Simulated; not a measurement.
# The band structure of Sr₆Cd₅

A slab with the composition Sr₆Cd₅, 11.5 Å thick; a = 5.661 Å in the plane. These bands were taken from a PBEsol calculation with spin–orbit coupling by the program (a plane-wave cutoff of 420 eV and 12 × 12 × 1 k-points). Zero is the Fermi level.

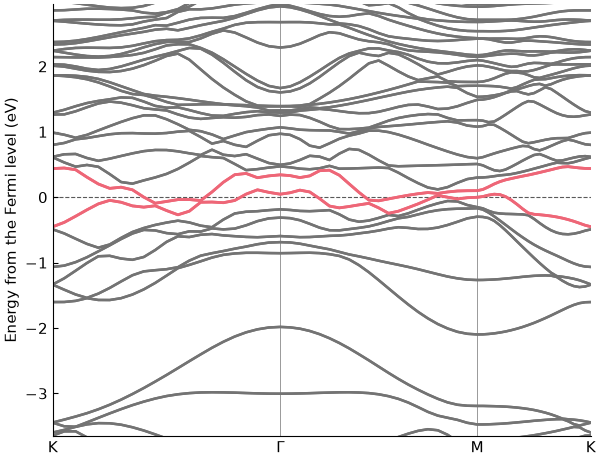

Two bands cross the Fermi level on these lines, each for both spins, so there is no gap. The bands overlap by only 0.21 eV, and PBEsol tends to make gaps too small, so the real material may have a small gap. The lowest of them runs from −0.45 eV at K to 0.11 eV between Γ and K (about 10 % of the way from Γ). Another, higher up, runs from −0.09 eV between K and Γ (about 45 % of the way from K) to 0.47 eV between K and M (about 20 % of the way from K).

Run time: 33 min on 4 threads of Arm Neoverse V1, shared host (SCF and bands, PBEsol, spin-orbit, Sr6Cd5, 11 atoms, k-mesh 12×12×1, cutoff 420 eV).
